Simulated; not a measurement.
# Angle-resolved view of the (100) face of ScSi2 (12-atom slab), part 4 of 4

Wanted: the bands by layer, the work function or ionisation potential, and valence spectra of the (100) face of ScSi2 (12-atom slab).

DFT, PBEsol, plane-wave PAW, default files, scalar-relativistic.

So far, work function, upper face (eV): step 3 (relaxation) 4.58; step 4 (bands by layer) 4.56.

## (5) A slab without images along the normal (continued)

Maxima picked by a test of local sharpness, so broad peaks and shoulders can be missing; peaks within 0.45 eV of a curve's cut are left out. Valence peaks, by row, the first 40 of 62 rows:

```
photon energy (eV)  binding energy (eV)  height (% of the maximum within 13 eV)  main shell  its share (%)
              21.2                10.45                                   11.22       Sc 3d           48.9
              21.2                  9.4                                   12.66       Sc 3d          55.88
              21.2                  8.2                                   16.67       Sc 3d           52.7
              21.2                  6.9                                   15.72       Sc 3d          57.77
              21.2                  5.6                                   21.53       Sc 3d          57.39
              21.2                  4.8                                   22.07       Sc 3d          63.62
              21.2                 4.25                                   15.63       Sc 3d          66.84
              21.2                 2.75                                   83.54       Sc 3d          79.13
              21.2                 2.15                                   60.82       Sc 3d          87.68
              21.2                  1.5                                   84.22       Sc 3d          91.61
              21.2                 0.85                                     100       Sc 3d          92.96
              21.2                 0.15                                   64.31       Sc 3d          91.32
              40.8                11.05                                   14.86       Si 3s          60.19
              40.8                 10.5                                   13.36       Si 3s          54.98
              40.8                 9.45                                   17.78       Si 3s          49.48
              40.8                  8.2                                   24.46       Si 3s          51.84
              40.8                  6.9                                   22.95       Si 3s          45.25
              40.8                  5.6                                   23.62       Sc 3d          44.43
              40.8                  4.8                                   21.02       Sc 3d          56.21
              40.8                 2.75                                   90.54       Sc 3d           66.5
              40.8                 2.15                                   62.08       Sc 3d          79.88
              40.8                 1.55                                   82.21       Sc 3d          84.85
              40.8                 0.85                                     100       Sc 3d          87.58
              40.8                 0.15                                   63.78       Sc 3d          86.07
               900                28.25                                    6293       Sc 3p          99.87
               900                11.95                                    39.2       Si 3s          87.85
               900                11.05                                   72.51       Si 3s          88.63
               900                 10.5                                   62.52       Si 3s           88.1
               900                 9.45                                   56.53       Si 3s          85.94
               900                 8.25                                   74.53       Si 3s          84.16
               900                  6.9                                   55.08       Si 3s          77.15
               900                  5.6                                   57.35       Si 3s          52.29
               900                 4.85                                   40.23       Si 3p          58.37
               900                 2.85                                     100       Si 3p          45.55
               900                  1.5                                   44.39       Si 3p          42.57
               900                  0.8                                   46.45       Si 3p          41.21
               900                 0.15                                   39.26       Si 3p          34.61
              1487                28.25                                    6385       Sc 3p          99.87
              1487                11.95                                   52.52       Si 3s          89.43
              1487                11.05                                   95.17       Si 3s          91.46
```

The planar mean, electrostatic potential oscillates, so the rows of the table below give means over windows of 2.5 Å about each position, cut where the curve ends. Its maxima inside the range that stand out by 2 % of the span (Å: eV): 7.0: -5.18, 9.4: -4.62, 10.6: -7.22, 12.8: -8.34, 15.0: -7.22, 16.3: -4.63, 18.6: -5.18. Its minima: 6.5: -6.79, 8.1: -10.8, 10.2: -8.04, 11.3: -9.73, 14.3: -9.73, 15.4: -8.04, 17.5: -10.8, 19.1: -6.79.

From the Fermi level. The planar mean, electrostatic potential by z; means over each step:

```
z (Å)  planar mean, electrostatic potential (eV)
  0.0                                       4.56
  2.5                                       4.56
  5.0                                       2.10
  7.5                                      -8.11
 10.0                                      -7.20
 12.5                                      -9.15
 15.0                                      -7.98
 17.5                                      -8.10
 20.0                                     -0.605
 22.5                                       4.55
 25.0                                       4.56
 27.5                                       4.56
 30.0                                       4.56
 32.5                                       4.56
 35.0                                       4.56
 37.5                                       4.56
 40.0                                       4.56
 42.5                                       4.56
 45.0                                       4.56
 47.5                                       4.56
```

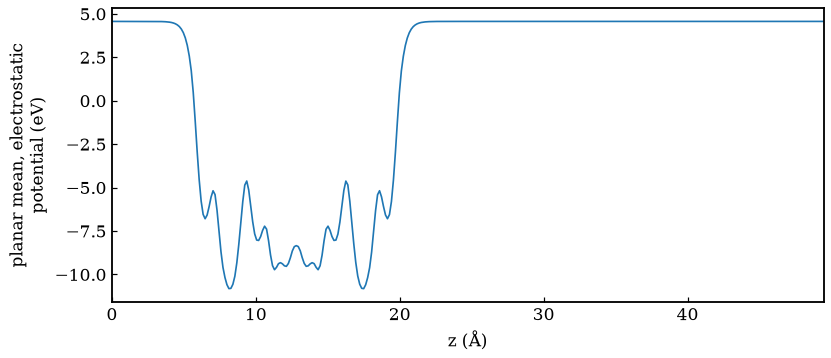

Planar mean, electrostatic potential, plotted against z.

Spectra as before, but with a recipe of its own (widths, and in some runs the light), which changes peak heights and what is resolved: Gaussian 0.15 eV, Lorentzian 0.05 eV plus 0 times the binding energy, linear light, analyser at 30°, emission 45° from the normal, Fermi edge at 300 K; some photon energies differ too.

Side by side:

```
                               quantity  this run  base run  difference
         work function, upper face (eV)    4.5646    4.5647     -1.0e-4
         work function, lower face (eV)    4.5646    4.5647     -1.0e-4
DOS at the Fermi level (states/eV/cell)     6.466    6.4659      1.0e-4
```

The work function move by 0.00 eV at most against the base run, so this change doesn't matter for them.

## (6) What came out

```json
{
 "work function": "4.56 eV",
 "states held at the top": "0.08 eV at Γ (47 % on each face); 0.10 eV at Γ (48 % on each face); 0.78 eV at Γ (47 % on each face); 1.55 eV at Γ (47 % on each face)",
 "Sc 3d centre of the filled part above −10 eV, from the plotted curve, middle": "-2.51 eV"
}
```

In words: The Fermi level of the (100) face of ScSi2 (12-atom slab) lies 4.56 eV below the vacuum. 6 levels of weight over 0.3 between −3.0 and 1.6 eV at the labelled points keep to the outer layers (over 36 % in the top region, under 6 % in the middle), as surface states do; of these the nearest to the zero is at 0.08 eV (Γ), an empty state that only inverse or two-photon photoemission would see. At 21.2 eV the valence spectrum has its highest listed peaks within 10.8 eV at 0.1 eV (Sc 3d), 0.8 eV (Sc 3d), 1.6 eV (Sc 3d), 2.1 eV (Sc 3d) and 2.7 eV (Sc 3d). At 1486.7 eV the valence spectrum has its highest listed peaks within 13 eV at 2.9 eV (mixed, Si 3s leading), 5.6 eV (Si 3s), 6.9 eV (Si 3s), 8.3 eV (Si 3s) and 11.1 eV (Si 3s), and the deeper Sc 3p line at 28.2 eV is higher still (without the spin–orbit splitting that a measurement shows). The shell named is the one with most of the intensity, cross sections included, not always the one with most states there. In the main run, from 1486.7 eV towards hard X-rays the Si 3s share grows by 12 points, as its cross section falls more slowly with photon energy than those of the shells it gains on. With Coulomb interaction cut along the normal, the work function stays within 0.02 eV. The slab's own atoms span 12.9 Å, so bulk bands appear as a few quantum-well levels, and states of the two faces can mix.

Wall times in the study that this comes from, which may hold more runs than are used here (PBEsol, ScSi2, cutoff 420 eV), all on 4 threads of AMD EPYC 9B45 (Zen 5), shared host:

| run | atoms | k-mesh | wall time |
| --- | --- | --- | --- |
| SCF | 3 | 6×6×6 | 0.99 s |
| relaxation of atoms | 12 | 8×8×1 | 14 s |
| SCF, states at listed k-points, fields at the nuclei and DOS | 12 | 10×10×1 | 8.2 s |
| SCF and DOS | 12 | 10×10×1 | 11 s |

[Logs are printed without paths, hosts, clocks, repeated set-up lines and the standing remarks that a program may print on its own settings, such as how far it seeks lower states.]

[Hosts, paths, dates, database ids (printed as entryN), source tags and the programs' standing remarks are cut or masked in the printed files.]

[Maps of the electrostatic potential energy from the program leave out the sawtooth potential of an applied field or a dipole correction, so their vacuum need not be flat; work functions include it.]
